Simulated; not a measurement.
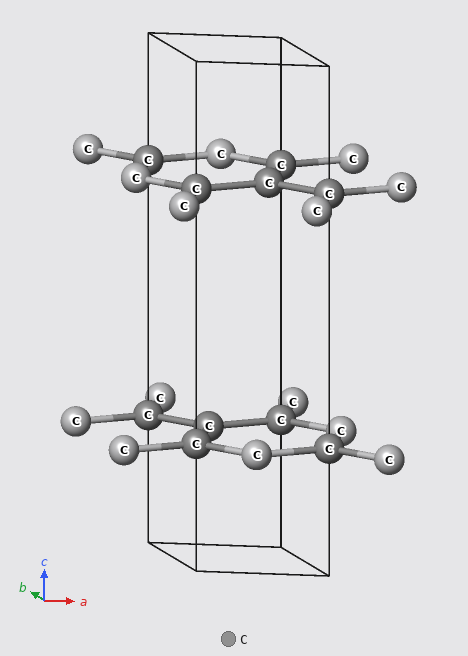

The crystal in a ball-and-stick representation, seen slightly off an axis. The conventional unit cell is outlined; an atom on or near a face, edge or corner is repeated at each equivalent position. Atoms outside the box are added where they are bonded to one inside, in fainter colours.

What is the number of atoms per cell?

Answer. 4 (carbon), counting shared atoms by their share.

Lattice type?

Answer. Primitive hexagonal.

Give the coordination environment of C.

Answer. Each C has three C in a trigonal planar arrangement.

What kind of network do the bonds form?

Answer. The bonds build C layers parallel to (001).

The cell started as a structure as deposited in the Crystallography Open Database. Earlier steps of the study may have refined or changed the cell and positions. It was the input of a calculation with the program.
